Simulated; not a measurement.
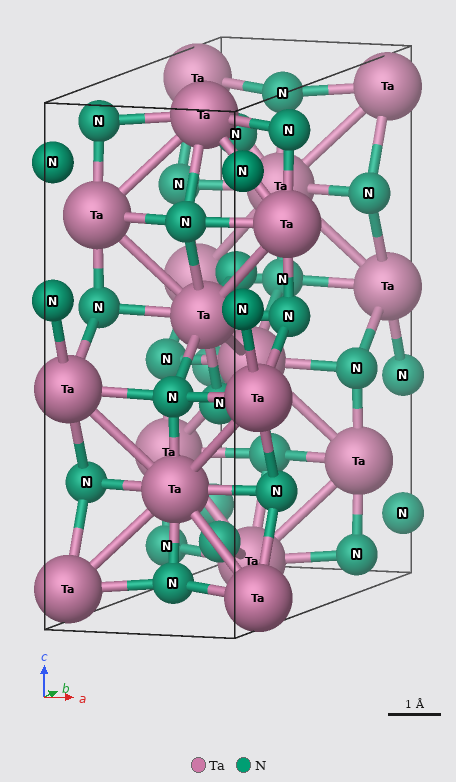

The input geometry (ball-and-stick view of the cell 2 times as large as that of the calculation, set on its symmetry axes, seen slightly off an axis).

## Field-gradient calculation, with input and output: Ta₃N₅

System: Ta₃N₅ (16 atoms in the cell).
Method: DFT, PBE, plane-wave PAW, default files, scalar-relativistic, frozen cores, no spin polarisation.

The structure derives from an entry of the Crystallography Open Database. Figures and captions count atoms from 1; the log counts them from 0 in places.

## The input
```yaml
crystal:
  lattice:
    - [1.9465, -5.132, 0.0]
    - [1.9465, 5.132, 0.0]
    - [0.0, 0.0, 10.264]
  atoms:
    - { symbol: Ta, position: [0.86571, 0.13429, 0.0601] }
    - { symbol: Ta, position: [0.13429, 0.86571, 0.5601] }
    - { symbol: Ta, position: [0.13429, 0.86571, 0.9399] }
    - { symbol: Ta, position: [0.86571, 0.13429, 0.4399] }
    - { symbol: Ta, position: [0.70243, 0.29757, 0.75] }
    - { symbol: Ta, position: [0.29757, 0.70243, 0.25] }
    - { symbol: "N", position: [0.2373, 0.7627, 0.75] }
    - { symbol: "N", position: [0.7627, 0.2373, 0.25] }
    - { symbol: "N", position: [0.953, 0.047, 0.6188] }
    - { symbol: "N", position: [0.047, 0.953, 0.1188] }
    - { symbol: "N", position: [0.047, 0.953, 0.3812] }
    - { symbol: "N", position: [0.953, 0.047, 0.8812] }
    - { symbol: "N", position: [0.6903, 0.3097, 0.5732] }
    - { symbol: "N", position: [0.3097, 0.6903, 0.0732] }
    - { symbol: "N", position: [0.3097, 0.6903, 0.4268] }
    - { symbol: "N", position: [0.6903, 0.3097, 0.9268] }
kpoints:
  mp_grid: { grid: [8, 8, 3] }
scf:
  occupations: { method: fermi_dirac, width: 0.02 }
hamiltonian:
  xc: pbe
  pseudopotentials: { kind: paw, frozen_core: stored }
output:
  forces: true
  stress: true
  populations: true
  efg: { quadrupole_moments_barn: { Ta: 3.17, "N": 0.02044 } }
```

Run on 1 thread of AMD EPYC (Zen 4), 64 GiB of memory available, shared host.

Command:
```bash
dft run input.yaml --threads 1 --pin off --max-ram 3072MiB --backend cpu --events-out ev --progress --plain --runs-dir out
```

## What the program printed
```
Ta: output.efg is read without spin–orbit coupling, which moves field gradients at and beside such atoms by some per cent and up to a factor of two; PAW files take it under magnetization.noncollinear and magnetization.spin_orbit
Engine: dft, x86_64-unknown-linux-gnu
Pseudopotentials: kind: paw
Pseudopotential: Ta, paw, valence charge 13, recommended cutoff 420 eV (normal), Ta.paw
Pseudopotential: N, paw, valence charge 5, recommended cutoff 420 eV (normal), N.paw
Functional definition: PBE
  parameter kappa = 0.804
  parameter beta = 0.06672455060314922
  exchange = pbe_x(kappa = kappa, mu = beta*pi^2/3)
  correlation = pbe_c(beta = beta)
Crystal: 16 atoms, lattice volume = 205.063 Å³
Basis set: ecut = 420 eV, 4005 PW (Γ), exchange–correlation on 80×80×144 points (8 copies of the dense FFT grid, shifted against one another)
Bands: 80, of which v1, the nominal top of the filled ones, is band 64 counted from 1 (63 counted from 0)
Symmetry: 8 space group operations
Space group: Cmcm (ITA 63), of the structure as read, at distance tolerance 5.9e-5 Å
k-points: 42 of 192
Non-local potential: Ta, projectors of the file, l = 0: 3, l = 1: 2, l = 2: 2, l = 3: 1
Non-local potential: N, projectors of the file, l = 0: 2, l = 1: 2, l = 2: 1
PAW form: soft (Blöchl's): semilocal exchange-correlation on the pseudo side does not see the compensation charge
PAW one-centre angular grid: Ta, 590 points (default); XC on 64 Gauss nodes
PAW one-centre angular grid: N, 110 points (default); XC on 64 Gauss nodes
Initial density: superposition of atomic densities (neutral atoms: chi_scale 0, normalization atom), corrected by the library's trained network
Initial wavefunctions: pseudopotential atomic-orbital guess
Functional: x = pbe(κ = 0.804, μ = 0.2195149727645171), c = pbe(β = 0.06672455060314922)
SCF iter   1: F=—  HF=-63436.872411 eV  |F-HF|=—  |Δ(HF+E_count)|=         —  Δρ=9.27e-3  dr2=2.22e-1  ethr=1.77e-3  ⟨swp⟩=7.2  Hψ=12802  notcnv=0  defer=156
preconditioner: auto → LDOS  [metal: Δε(μ)=0.009 eV  Ē_g=9.101 eV  σ=0.020 eV  W_gap=0.11  n_scr=64 (ndim 8)  ℏωp=23.2 eV  f_vac=0.059  D(μ)=6.38/eV (n_scr^D=40)  β→1.0]
SCF iter   2: F=—  HF=-63436.857882 eV  |F-HF|=—  |Δ(HF+E_count)|=   1.45e-2  Δρ=5.44e-3  dr2=9.37e-2  ethr=1.73e-4  ⟨swp⟩=3.0  Hψ=5940  notcnv=0  defer=384
SCF iter   3: F=—  HF=-63436.842355 eV  |F-HF|=—  |Δ(HF+E_count)|=   1.55e-2  Δρ=1.13e-3  dr2=3.99e-3  ethr=7.32e-5  ⟨swp⟩=3.0  Hψ=5030  notcnv=0  defer=384
SCF iter   4: F=—  HF=-63436.841851 eV  |F-HF|=—  |Δ(HF+E_count)|=   5.03e-4  Δρ=2.14e-4  dr2=8.71e-5  ethr=3.12e-6  ⟨swp⟩=2.0  Hψ=4480  notcnv=0  defer=384
SCF iter   5: F=—  HF=-63436.841878 eV  |F-HF|=—  |Δ(HF+E_count)|=   2.68e-5  Δρ=8.40e-5  dr2=8.50e-6  ethr=6.81e-8  ⟨swp⟩=2.0  Hψ=5427  notcnv=0  defer=384
SCF iter   6: F=—  HF=-63436.841880 eV  |F-HF|=—  |Δ(HF+E_count)|=   2.15e-6  Δρ=4.01e-5  dr2=3.98e-6  ethr=6.64e-9  ⟨swp⟩=2.0  Hψ=5291  notcnv=0  defer=384
SCF iter   7: F=—  HF=-63436.841880 eV  |F-HF|=—  |Δ(HF+E_count)|=   2.68e-7  Δρ=1.20e-5  dr2=2.44e-7  ethr=3.11e-9  ⟨swp⟩=2.0  Hψ=4517  notcnv=0  defer=384
SCF iter   8: F=-63436.841880 eV  HF=-63436.841880 eV  |F-HF|=9.17e-10  |Δ(HF+E_count)|=   3.23e-8  Δρ=3.43e-6  dr2=1.40e-8  ethr=7.81e-11  ⟨swp⟩=13.1  Hψ=14591  notcnv=0
SCF 1 converged in 8 iterations: F = -63436.841880 eV  dr2 = 1.40e-8
  greatest PAW one-centre occupation: 1.000 electrons in one spin orbital (limit 2), on the Ta atom at site 3 (counted from 0), in its partial waves of l = 0
```

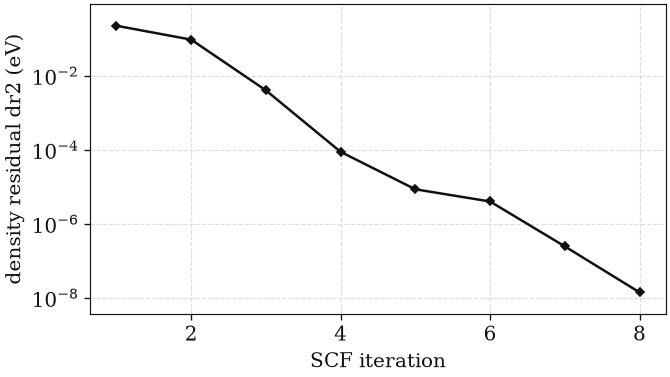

Convergence of the self-consistent field: density residual dr2 against the SCF iteration. The residual falls at every step.

```
SCF converged after 8 iterations
Free energy (F): -63436.841880 eV
Harris-Foulkes:  -63436.841880 eV  (|F-HF|=9.17e-10)
Internal energy: -63436.834059 eV  (E = F + TS)
E sigma→0 (E₀):  -63436.837970 eV
Entropy (-TS):   -0.007821 eV (-0.489 meV/atom)
Fermi energy:    12.070221 eV
--- Per-component energies (eV) ---
  E_band       = -1021.460626
  E_kinetic    = 3521.640654
  E_local      = -8043.157551  (includes V_loc(G=0)·N_el)
  E_nonlocal   = 557.147324
  E_hartree    = 2905.521053
  E_xc         = -1914.541749
  E_vxc        = -1990.999592  (∫ρ·V_xc dr)
  E_paw        = -51658.815835  (= ΣΔE_a)
  E_vpaw       = -877.133277  (= ΣTr[D̂ρ^β])
  E_aug_tail   = 0.001737  (compensation charges beyond the density's cutoff)
  E_ewald      = -8804.629692
  E_smearing   = -0.007821  (= −TS)
  E_closure    = 0.000000  (closes the sum)
  Σ components = -63436.841880   (vs F -63436.841880, Δ=0.00e0)
--- Forces (eV/Å), atoms counted from 1 ---
  atom   1  Ta    -0.00000000    -3.12512005    -3.17212742
  atom   2  Ta    -0.00000000     3.12512005    -3.17212742
  atom   3  Ta    -0.00000000     3.12512005     3.17212742
  atom   4  Ta    -0.00000000    -3.12512005     3.17212742
  atom   5  Ta     0.00000000    -5.54597086     0.00000000
  atom   6  Ta     0.00000000     5.54597086     0.00000000
  atom   7  N      0.00000000     0.93787687     0.00000000
  atom   8  N      0.00000000    -0.93787687     0.00000000
  atom   9  N      0.00000000    -0.89882356    -0.09914880
  atom  10  N      0.00000000     0.89882356    -0.09914880
  atom  11  N      0.00000000     0.89882356     0.09914880
  atom  12  N      0.00000000    -0.89882356     0.09914880
  atom  13  N      0.00000000     1.57716577    -5.85526318
  atom  14  N      0.00000000    -1.57716577    -5.85526318
  atom  15  N      0.00000000    -1.57716577     5.85526318
  atom  16  N      0.00000000     1.57716577     5.85526318
  max |Σ_I F_I| component: 1.78e-15 eV/Å
--- Stress (GPa, compression-positive) ---
       30.924459       0.000000       0.000000
        0.000000      -7.521410       0.000000
        0.000000       0.000000      49.474218
  P = ⅓ Tr σ = 24.2924 GPa (242.924 kbar)
--- PAW observables at the nuclei: V_zz in 10²¹ V/m², potentials from the cell's mean, atoms counted from 1 ---
  atom   1  Ta V_zz =   +13.604803   η = 0.8532   by run symmetry: allowed   C_q = +1042.8117 MHz
            electrostatic potential = -14491.603388 V   contact ρ = none
  atom   2  Ta V_zz =   +13.604803   η = 0.8532   by run symmetry: allowed   C_q = +1042.8117 MHz
            electrostatic potential = -14491.603388 V   contact ρ = none
  atom   3  Ta V_zz =   +13.604803   η = 0.8532   by run symmetry: allowed   C_q = +1042.8117 MHz
            electrostatic potential = -14491.603388 V   contact ρ = none
  atom   4  Ta V_zz =   +13.604803   η = 0.8532   by run symmetry: allowed   C_q = +1042.8117 MHz
            electrostatic potential = -14491.603388 V   contact ρ = none
  atom   5  Ta V_zz =  +133.866279   η = 0.6065   by run symmetry: allowed   C_q = +10260.8850 MHz
            electrostatic potential = -14491.936817 V   contact ρ = none
  atom   6  Ta V_zz =  +133.866279   η = 0.6065   by run symmetry: allowed   C_q = +10260.8850 MHz
            electrostatic potential = -14491.936817 V   contact ρ = none
  atom   7  N  V_zz =    -2.559005   η = 0.9487   by run symmetry: allowed   C_q = -1.2648 MHz
            electrostatic potential = -521.355249 V   contact ρ = none
  atom   8  N  V_zz =    -2.559005   η = 0.9487   by run symmetry: allowed   C_q = -1.2648 MHz
            electrostatic potential = -521.355249 V   contact ρ = none
  atom   9  N  V_zz =    -3.605766   η = 0.4498   by run symmetry: allowed   C_q = -1.7821 MHz
            electrostatic potential = -521.979731 V   contact ρ = none
  atom  10  N  V_zz =    -3.605766   η = 0.4498   by run symmetry: allowed   C_q = -1.7821 MHz
            electrostatic potential = -521.979731 V   contact ρ = none
  atom  11  N  V_zz =    -3.605766   η = 0.4498   by run symmetry: allowed   C_q = -1.7821 MHz
            electrostatic potential = -521.979731 V   contact ρ = none
  atom  12  N  V_zz =    -3.605766   η = 0.4498   by run symmetry: allowed   C_q = -1.7821 MHz
            electrostatic potential = -521.979731 V   contact ρ = none
  atom  13  N  V_zz =    -3.847975   η = 0.1252   by run symmetry: allowed   C_q = -1.9018 MHz
            electrostatic potential = -521.658944 V   contact ρ = none
  atom  14  N  V_zz =    -3.847975   η = 0.1252   by run symmetry: allowed   C_q = -1.9018 MHz
            electrostatic potential = -521.658944 V   contact ρ = none
  atom  15  N  V_zz =    -3.847975   η = 0.1252   by run symmetry: allowed   C_q = -1.9018 MHz
            electrostatic potential = -521.658944 V   contact ρ = none
  atom  16  N  V_zz =    -3.847975   η = 0.1252   by run symmetry: allowed   C_q = -1.9018 MHz
            electrostatic potential = -521.658944 V   contact ρ = none
--- Band table (eV; the first three rows and the last of 42) ---
  k-point 0: bands = ["-56.2143", "-56.2134", "-55.8982", "-55.8919", "-55.8751", "-55.8698", "-23.4854", "-23.4852", "-23.0860", "-23.0696", "-22.9503", "-22.9359", "-22.7726", "-22.6910", "-22.6147", "-22.5690", "-22.4765", "-22.4507", "-22.4361", "-22.4106", "-22.4074", "-22.3885", "-22.3573", "-22.3029", "-4.5001", "-3.8226", "-3.1373", "-3.1132", "-2.9829", "-2.0718", "-0.8347", "-0.7389", "-0.5685", "-0.3349", "6.0015", "6.0737", "6.2047", "6.2502", "6.3329", "6.6560", "6.9133", "7.2259", "7.3887", "7.4242", "7.7084", "7.7614", "7.7754", "8.6241", "9.0432", "9.2887", "9.2929", "9.5233", "9.5757", "9.7524", "9.8655", "9.9484", "10.3283", "10.3976", "10.4130", "10.4710", "10.6915", "10.9738", "11.0238", "12.2173", "12.5001", "13.1898", "13.2712", "13.3267", "13.4898", "13.7036", "13.8533", "15.4200", "15.4735", "15.6284", "16.2008", "16.2234", "16.5090", "16.7297", "16.7395", "17.0147"]
  k-point 1: bands = ["-56.2141", "-56.2137", "-55.8969", "-55.8938", "-55.8735", "-55.8709", "-23.4853", "-23.4853", "-23.0821", "-23.0739", "-22.9467", "-22.9396", "-22.7555", "-22.7157", "-22.6043", "-22.5817", "-22.4670", "-22.4552", "-22.4275", "-22.4134", "-22.4010", "-22.3909", "-22.3464", "-22.3181", "-4.3813", "-4.0709", "-3.1309", "-3.1190", "-2.6854", "-2.2605", "-0.8208", "-0.7865", "-0.4757", "-0.3701", "5.9109", "5.9842", "6.1554", "6.3899", "6.5673", "6.7124", "7.0191", "7.1824", "7.2446", "7.2984", "7.3450", "7.6124", "8.2482", "8.6458", "8.8378", "9.1653", "9.4874", "9.5613", "9.6634", "9.8927", "9.9471", "10.0289", "10.4011", "10.4107", "10.4314", "10.4938", "10.6709", "10.9515", "11.0188", "11.5855", "12.6677", "13.0339", "13.3069", "13.4086", "13.4760", "13.4818", "14.3690", "14.9927", "15.6076", "15.8205", "16.2664", "16.2849", "16.4074", "16.6140", "16.7422", "16.8127"]
  k-point 2: bands = ["-56.2133", "-56.2125", "-55.8976", "-55.8922", "-55.8755", "-55.8710", "-23.5044", "-23.4968", "-23.1091", "-23.1017", "-22.9506", "-22.9393", "-22.7627", "-22.6969", "-22.5999", "-22.5657", "-22.5327", "-22.4565", "-22.4117", "-22.4021", "-22.3825", "-22.3797", "-22.3497", "-22.3042", "-4.3513", "-3.7030", "-2.9676", "-2.9380", "-2.8384", "-1.9527", "-0.8310", "-0.7183", "-0.5623", "-0.3266", "5.5993", "5.8875", "6.1152", "6.2014", "6.2925", "6.4257", "6.6931", "7.0069", "7.1605", "7.5656", "7.6699", "7.8954", "7.9029", "8.6678", "8.8702", "9.0536", "9.0879", "9.2791", "9.3707", "9.5600", "9.9087", "10.1395", "10.1431", "10.3628", "10.4837", "10.8267", "10.9989", "11.0392", "11.0888", "12.2192", "12.4250", "13.1115", "13.2820", "13.3869", "13.5235", "13.8167", "13.9804", "15.4657", "15.4806", "15.5849", "16.0499", "16.1643", "16.2530", "16.3024", "16.4974", "16.5928"]
  k-point 41: bands = ["-56.2140", "-56.2138", "-55.8889", "-55.8868", "-55.8809", "-55.8786", "-23.4931", "-23.4726", "-23.0859", "-23.0720", "-22.9508", "-22.9410", "-22.6976", "-22.6489", "-22.6201", "-22.5754", "-22.5444", "-22.5343", "-22.4298", "-22.4084", "-22.3993", "-22.3892", "-22.3198", "-22.3123", "-4.2243", "-4.0001", "-3.1554", "-3.1408", "-2.5494", "-2.2375", "-1.0637", "-0.9723", "-0.4676", "-0.3548", "5.5646", "5.5758", "6.0769", "6.3605", "6.4525", "6.5098", "7.1307", "7.1522", "7.3735", "7.8855", "7.9902", "8.1645", "8.2713", "8.5489", "8.8188", "8.8964", "9.4877", "9.5249", "9.6542", "9.7638", "10.1293", "10.2717", "10.2858", "10.4246", "10.5194", "10.6702", "10.7201", "11.0577", "11.2604", "11.3222", "11.3565", "11.8251", "13.3066", "13.6986", "13.7637", "14.2308", "14.7528", "15.1996", "15.3414", "15.4336", "15.9338", "16.0408", "16.3881", "16.4578", "16.6818", "17.0494"]
--- Löwdin populations: 16 sites ---
  site symbol       q [e]
     0     Ta     11.7915
     1     Ta     11.7915
     2     Ta     11.7915
     3     Ta     11.7915
     4     Ta     11.7856
     5     Ta     11.7856
     6      N      5.6841
     7      N      5.6841
     8      N      5.6189
     9      N      5.6189
    10      N      5.6189
    11      N      5.6189
    12      N      5.7162
    13      N      5.7162
    14      N      5.7162
    15      N      5.7162
  spilling = 0.004328 (of n_electrons = 128.000000)
```

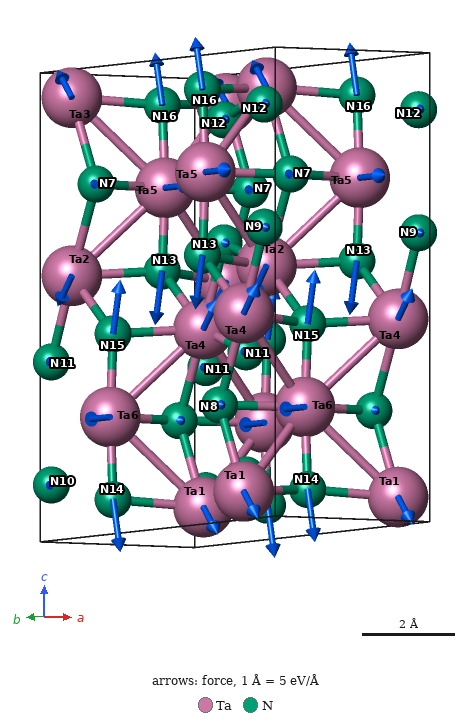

Forces on the atoms as blue arrows (ball-and-stick view of the cell 2 times as large as that of the calculation, set on its symmetry axes, seen at an oblique angle; atoms are numbered from 1 in the order of the input). The largest act on N13, N14, N15, N16 (6.06 eV/Å); Ta5, Ta6 (5.55 eV/Å); Ta1, Ta2, Ta3, Ta4 (4.45 eV/Å). The geometry is not a stationary point of this energy.

## Results in brief

| quantity | value |
| --- | --- |
| outcome | converged |
| space group (tolerance 0.01 Å) | Cmcm (63) |
| electrons treated | 128 |
| free energy | −63436.8419 eV |
| Fermi energy | 12.070 eV |
| pressure | 24.29 GPa |
| field gradient V_zz (10²¹ V/m²) | Ta 13.60, Ta 13.60, Ta 13.60, Ta 13.60, Ta 133.87, Ta 133.87, N −2.56, N −2.56 (the first 8 of 16 sites) |
| largest force (length of the vector), held atoms and coordinates included | 6.064 eV/Å |
| wall time | 28 s |
| peak memory | 0.81 GiB |

The source structure is a doubtful database entry. The program warns: the field gradients leave out spin–orbit coupling. Spin–orbit coupling is left out, which matters for Ta.
